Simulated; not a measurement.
# BaLiF3 (Pm-3m): V_F, q = +1, part 2 of 2

Wanted: the geometry of V_F at charge +1 in BaLiF3 (Pm-3m), and the states that it brings. We take a cell of 80 host atoms with 1 F taken out.

Plane-wave PAW DFT, PBEsol; relaxation and single points of a defect supercell at fixed charge in a uniform background.

So far: Starting point; Relaxing the atoms, PBEsol.

**3. Single point**

Level of this step: plane-wave PAW DFT, PBEsol; single point of a charged defect supercell on the structure relaxed with PBEsol.

Defect states can disperse in a cell of this size, so the energy is taken again at a 2×2×2 shifted mesh, on the relaxed structure. This run also reports how far each state near the gap is spread.

The sampling is now a 2×2×2 shifted mesh.

qp1.point/input.yaml

```yaml
crystal:
  checkpoint: "../qp1.relax.run"
  host: checkpoint
total_charge: 1
basis:
  ecutwfc: 420
  xc_grid: 2
hamiltonian:
  xc: pbesol
kpoints:
  mp_grid: { grid: [2, 2, 2], shift: [0.5, 0.5, 0.5] }
scf:
  occupations: { method: fermi_dirac, width: 0.01 }
  max_iter: 80
output:
  forces: true
  eigenvalues: true
  charged_corrections:
    epsilon: 2.69
    static_epsilon: 15.66
    defect_position: [0.5, 0.25, 0.75]
  eigenstates: { localisation: true }
  populations: true
  band_densities: [{ bands: [v1, v1] }, { bands: [c1, c1] }]
  write_density: true
  write_potential: true
  volumetric_format: npy
  elf: true
checkpoint:
  read: "../qp1.relax.run"
  write: "../qp1.point.run"
  compress: false
  write_wavefunctions: false
  write_every: 100000
```

Started as:

```
dft run input.yaml --threads 4 --pin off --max-ram 7536MiB --backend cpu --events-out ev --progress --plain --runs-dir out
```

Numbers of over 12 decimals in the logs are rounded to 6 here.

Output:

```text
[...]
crystal.checkpoint: the structure is that of <dir>, a `relax` run, at its step 5: its result, under pbesol at a charge of 1 e; 79 atoms read, 0 with a starting moment; crystal.structure_sha256 for this input is
[...]
Crystal: 79 atoms, lattice volume = 992.541 Å³
Basis set: ecut = 420 eV, 19579 PW (Γ), exchange–correlation on 150×150×150 points (8 copies of the dense FFT grid, shifted against one another)
Bands: 347, of which v1, the nominal top of the filled ones, is band 268 counted from 1 (267 counted from 0)
Symmetry: 1 space group operations
[...]
k-points: 4 of 8 (time reversal used)
[...]
Stability of the state it starts from, as read at its close in the unpolarized treatment: not read negative (Ritz values of 1 − χ₀K, real part plus size of imaginary part, from 1.1 to 1.4, by its mixing steps under no symmetry)
[...]
iter 1 solved again at ethr=2.67e-7 eV; its pass at ethr=3.10e-3 eV (dr2=1.43e-3 eV) is discarded
SCF iter   1: F=—  HF=-134825.338249 eV  |F-HF|=—  |Δ(HF+E_count)|=         —  Δρ=6.46e-4  dr2=2.57e-3  ethr=2.67e-7  ⟨swp⟩=8.2  Hψ=9941  notcnv=0  defer=2
eigensolver tolerance schedule calibrated: the retry pair's looser diagonalisation under-reported the residual by θ = 0.44 (0.11/decade); [...]
[...]
SCF iter   2: F=—  HF=-134825.337591 eV  |F-HF|=—  |Δ(HF+E_count)|=   6.58e-4  Δρ=2.67e-4  dr2=2.49e-4  ethr=2.67e-7  ⟨swp⟩=2.0  Hψ=2384  notcnv=0  defer=2
[...]
SCF iter   6: F=-134825.338786 eV  HF=-134825.338786 eV  |F-HF|=1.78e-9  |Δ(HF+E_count)|=   1.00e-7  Δρ=1.76e-6  dr2=2.47e-8  ethr=1.57e-11  ⟨swp⟩=14.0  Hψ=10257  notcnv=0
SCF 1 converged in 6 iterations: F = -134825.338786 eV  dr2 = 2.47e-8
[...]
SCF converged after 6 iterations
Free energy (F): -134825.338786 eV
[...]
Internal energy: -134825.338786 eV  (E = F + TS)
E sigma→0 (E₀):  -134825.338786 eV
Fermi energy:    8.269671 eV
[...]
--- Forces (eV/Å), atoms counted from 1 ---
  atom   1  Ba     0.00039575     0.00265998    -0.00227661
  atom   2  Ba    -0.00195064    -0.00604817    -0.00023627
  [... 5 atoms left out ...]
  atom   8  F      0.00672239     0.00519175    -0.00702138
  [... 5 atoms left out ...]
  atom  14  Li    -0.00379721    -0.00188204    -0.00079069
  [... 25 atoms left out ...]
  atom  40  F      0.00605724    -0.00607736     0.00285304
  [... 8 atoms left out ...]
  atom  49  F      0.00742800     0.00831666     0.00267337
  [... 3 atoms left out ...]
  atom  53  Li     0.00433087     0.00054243     0.00022776
  [... 2 atoms left out ...]
  atom  56  F     -0.00723435    -0.00236870    -0.00644459
  atom  57  F     -0.00587096    -0.00362335     0.00607379
  atom  58  F     -0.00868198    -0.00822341    -0.00247432
  atom  59  F     -0.00514283     0.00744865    -0.00310822
  [... 16 atoms left out ...]
  atom  76  F      0.00629028     0.00446327     0.00639611
  [... 3 atoms left out ...]
  max |Σ_I F_I| component: 7.89e-6 eV/Å
--- Charged-cell corrections in eV (Makov–Payne, q = +1.000 e, ε = 2.690 of the electrons, 15.660 with the ions) ---
[...]
E_corr1          = +0.774985  (monopole, q²α_M/2εL)
  F Makov-Payne    = n/a  (the rows are of the electrons' constant alone; dft place-levels tells what screens the charge)
[...]
--- Band table (eV) ---
[...]
[... further k-points left out ...]
--- Löwdin populations: 79 sites ---
  site symbol       q [e]
     0     Ba      8.1533
     1     Ba      8.1515
  [... 5 atoms left out ...]
     7      F      7.7440
  [... 5 atoms left out ...]
    13     Li      2.2891
  [... 25 atoms left out ...]
    39      F      7.7440
  [... 8 atoms left out ...]
    48      F      7.7440
  [... 3 atoms left out ...]
    52     Li      2.2891
  [... 2 atoms left out ...]
    55      F      7.7440
    56      F      7.7440
    57      F      7.7440
    58      F      7.7440
  [... 16 atoms left out ...]
    75      F      7.7440
  [... 3 atoms left out ...]
  spilling = 0.008805 (of n_electrons = 536.000000)
--- Band densities, each state counted as filled ---
  window                                       electrons  max residual (eV)  cut levels
  bands: [v1, v1]                               2.000000             2.2e-9           0
  bands: [c1, c1]                               2.000000             3.7e-4           0
```

Run time: 76 s. Hardware: 4 threads of Intel Xeon Platinum 8124M at 3.00GHz (Skylake/Cascade Lake), shared host; peak memory 5.6 GiB; 4.6 min of CPU time.

Under PBEsol at a 2×2×2 shifted mesh the largest force component on this structure is 0.01 eV/Å.

States next to the filling edge at the first k-point, on the run's own zero (eigenstates.tsv). The participation number counts the atoms that a state is spread over, of 79; bands count from 0.

```tsv
spin	band	energy (eV)	occupation	participation	largest share on	share
both	262	4.856	2.00	40.7	F75	0.04
both	263	4.867	2.00	43.4	F6	0.04
both	264	4.875	2.00	37.2	F36	0.05
both	265	4.912	2.00	36.5	F46	0.05
both	266	4.967	2.00	39.6	F25	0.05
both	267	4.978	2.00	45.8	F6	0.03
both	268	11.553	0.00	25.2	Ba41	0.07
both	269	11.810	0.00	42.7	Ba51	0.04
both	270	12.053	0.00	44.4	Li14	0.04
both	271	12.966	0.00	35.3	Ba11	0.07
both	272	13.014	0.00	32.4	Ba12	0.08
```

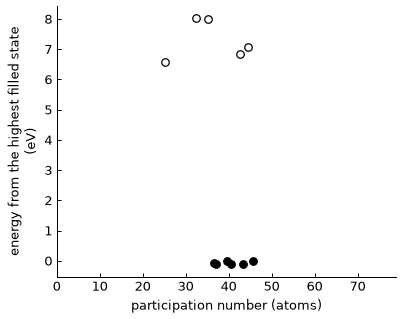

States next to the filling edge at the first k-point: energy against spread. Filled marks are occupied, open marks empty.

Under PBEsol at the first k-point of a 2×2×2 shifted mesh, the highest filled state is spread over 46 of 79 atoms, and the lowest empty one, 6.58 eV above it, is spread over 25 of 79 atoms.

Löwdin populations of the atoms near the centre, and their excess over far atoms of the same element, which can also hold differences between inequivalent host sites (the log counts sites from 0):

```tsv
atom	distance from the centre (Å)	electrons	excess
Li14	2.12	2.289	-0.016
Li53	2.13	2.289	-0.016
F76	2.64	7.744	-0.001
F49	2.65	7.744	-0.001
F40	2.65	7.744	-0.001
F57	2.65	7.744	-0.001
F8	2.65	7.744	-0.001
F58	2.65	7.744	-0.001
```

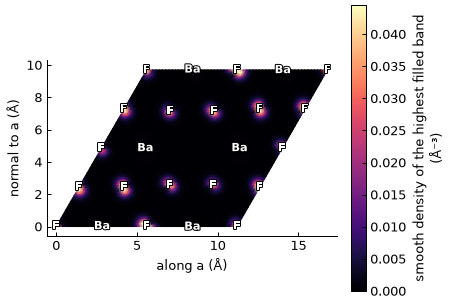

Smooth density of the highest filled band in the ac plane at fractional y = 0.250, through the centre, with atoms of Ba and F within 0.45 Å of it.

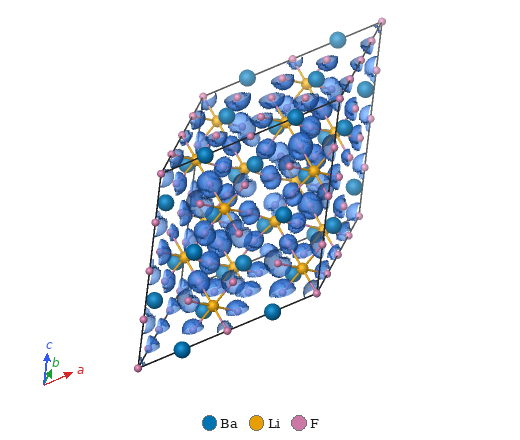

Surface of smooth density of the highest filled band = 0.0079 Å⁻³, which holds about 70 % of the integral of its size.

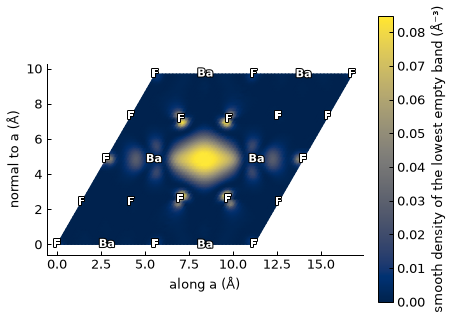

Smooth density of the lowest empty band in the ac plane at fractional y = 0.250, through the centre, with atoms of Ba and F within 0.45 Å of it.

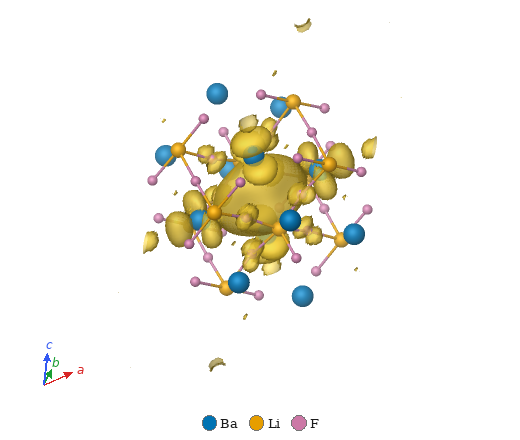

Surface of smooth density of the lowest empty band = 0.0077 Å⁻³, which holds about 70 % of the integral of its size. Atoms within 5.5 Å of the centre are drawn.

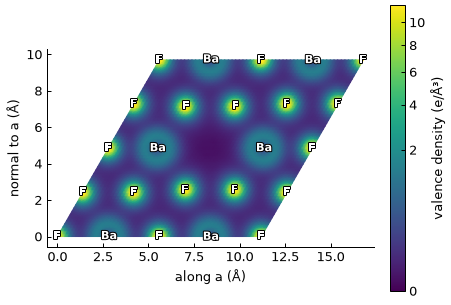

Valence density in the ac plane at fractional y = 0.250, through the centre, with atoms of Ba and F within 0.45 Å of it. It is the smooth field of the valence electrons, not physical close to the nuclei. The colour scale is stretched toward low values.

From the caveats of place-levels on the PBEsol run of this state at a 2×2×2 shifted mesh, each cut to its opening words:

- charge +1: it parts from the run at its places by a charge that spreads by about 1.6 Å along one vector (1.6 Å or more is wide), by its potential at epsilon 2.69, taken [...]
- charge +1: its alignment with the host at atomic sites is doubtful: the mean over the far sites moves by -0.0655 eV from their farther parts to their nearer, more than [...]
- charge +1: its displacements don't fall off away from the defect: farther atoms stand 0.013 Å off the host's places

**4. Summary of results**

| Quantity | Value |
| --- | --- |
| charge | +1 |
| total moment | none, the run has no spin polarisation |
| energy gained in the first finished relaxation of this state as set up | 1.25 eV, from the randomly displaced start |
| largest displacement from the ideal sites | 0.16 Å |
| atoms nearest to the centre | Li 2.12, Li 2.13, F 2.64, F 2.65, F 2.65, F 2.65, F 2.65, F 2.65, F 2.65, F 2.66 Å |
| highest filled state at the first k-point | spread over 46 of 79 atoms |
| lowest empty state at the first k-point | 6.58 eV above it, spread over 25 of 79 atoms |

**Reading.** At charge +1 the cell relaxes by 1.25 eV from its start (a figure that depends in part on that start) in its first finished relaxation; after the last one (PBEsol) atoms stand up to 0.16 Å from the ideal sites; at the first k-point the highest filled state is spread over 46 of 79 atoms and the lowest empty one lies 6.58 eV above it. place-levels (PBEsol) holds charge +1 at 0 μB, and puts (+1/0) at 5.73 eV above the valence top, with a gap of 6.62 eV. The energy fell by 1.248 eV from the randomly displaced start; against the sites as typed, F58 ends farthest off, by 0.16 Å, once the mean shift is taken out. Against a neutral run at the same places, place-levels reads the difference in charge as wide (1.64 Å where it is widest against the cell, wide from 1.58 Å); the carrier so read can be that of either run. Keep in mind: PBEsol makes the gap too small and tends to spread out bound carriers; spin–orbit coupling, which can matter with heavy atoms, is left out.

[Logs are printed without paths, hosts, clocks, repeated set-up lines and the standing remarks that a program may print on its own settings, such as how far it seeks lower states.]

[Hosts, paths, dates, database ids (printed as entryN), source tags and the programs' standing remarks are cut or masked in the printed files.]

[A defect's name tells the site on which it was built; relaxed atoms can leave that site.]

[For some hosts the program warned that the k-mesh of the response run may be too coarse for force constants and the static dielectric constant; such warnings are not shown here.]
